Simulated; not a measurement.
# HBr: the best doping with electrons

HBr, orthorhombic, space group Cmc2₁ (No. 36), with a = 5.964 Å, b = 4.981 Å and c = 5.040 Å, at 600 K. The bands were computed in the unnamed code with LDA on 14 × 14 × 12 k-points. Transport follows from them with one relaxation time τ for all states and with bands that stay as they are when carriers are added.

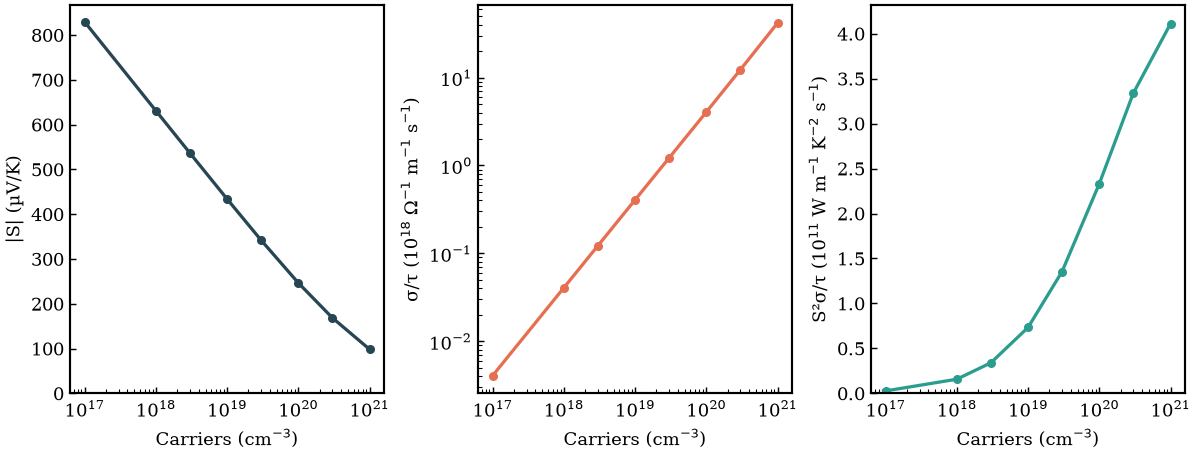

More electrons conduct better but lower |S|; S²σ weighs the two. Here S²σ/τ still rises at 10²¹ cm⁻³, the heaviest doping shown, where |S| is 98 µV/K. To turn this into a power factor one needs τ, which these bands don't give: with τ = 10 fs it would be 41 µW cm⁻¹ K⁻². A crystal with so wide a gap can hardly be doped like this; the curves show what its bands alone would give. The runs have no spin–orbit coupling.

Wall times in the study that this comes from, which may hold more runs than are used here (unnamed code, LDA, HBr, 4 atoms, cutoff 420 eV), all on 2 threads of Intel Xeon 6975P-C (Granite Rapids), shared host:

| run | k-mesh | dense mesh | runs | wall time |
| --- | --- | --- | --- | --- |
| SCF | 4×4×4 | – | 1 | 0.99 s |
| cell relaxation | 6×6×4 | – | 1 | 11 s |
| cell relaxation | 6×6×6 | – | 2 | 8.7 to 11 s each |
| SCF, dense-mesh levels and bands, from a saved state | 6×6×6 | 14×14×12 | 1 | 14 s |
| SCF and states at listed k-points, from a saved state | 6×6×6 | – | 1 | 8.4 s |
